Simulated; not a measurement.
# The two refractive indices of TiO₂

Rutile (TiO₂), space group P4₂/mnm (No. 136), with a = 4.592 Å and c = 2.957 Å. The program computed the response with r²SCAN, from independent transitions between the bands, on a mesh of 6 × 6 × 10 k-points with the bands interpolated in between.

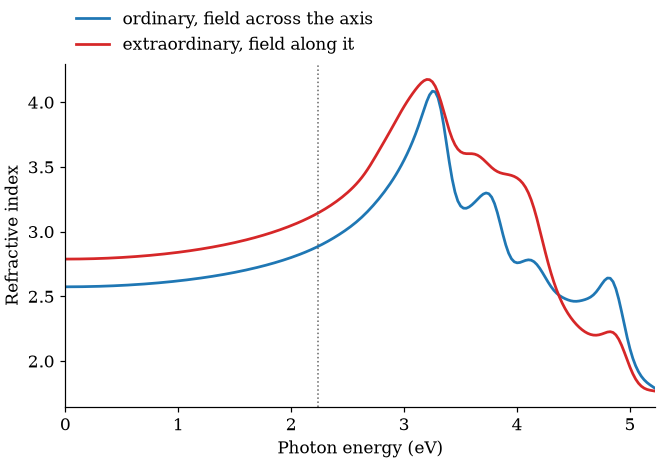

| photon energy (eV) | ordinary | extraordinary | difference |
| --- | --- | --- | --- |
| 0 | 2.574 | 2.788 | 0.214 |
| 1 | 2.620 | 2.840 | 0.220 |

In this calculation the crystal is optically positive below the gap: light polarised along the optic axis sees the higher index, and the difference far below the gap is 0.214. At 2.1 eV, just below the smallest vertical gap of 2.24 eV, it is 0.251. The dotted line marks that gap. Local fields are left out. They act differently on the two directions and can change the difference.

Excitons, which would raise the index near the gap, are left out. Since r²SCAN tends to underestimate gaps, a measured index is probably lower.

Cost of the run (SCF, optical response and bands, r2SCAN, TiO2, 6 atoms, k-mesh 5×5×8, cutoff 500 eV, dense mesh 6×6×10): 36 s of wall time on 4 threads of Intel Xeon Platinum 8259CL at 2.50GHz (Skylake/Cascade Lake), shared host.
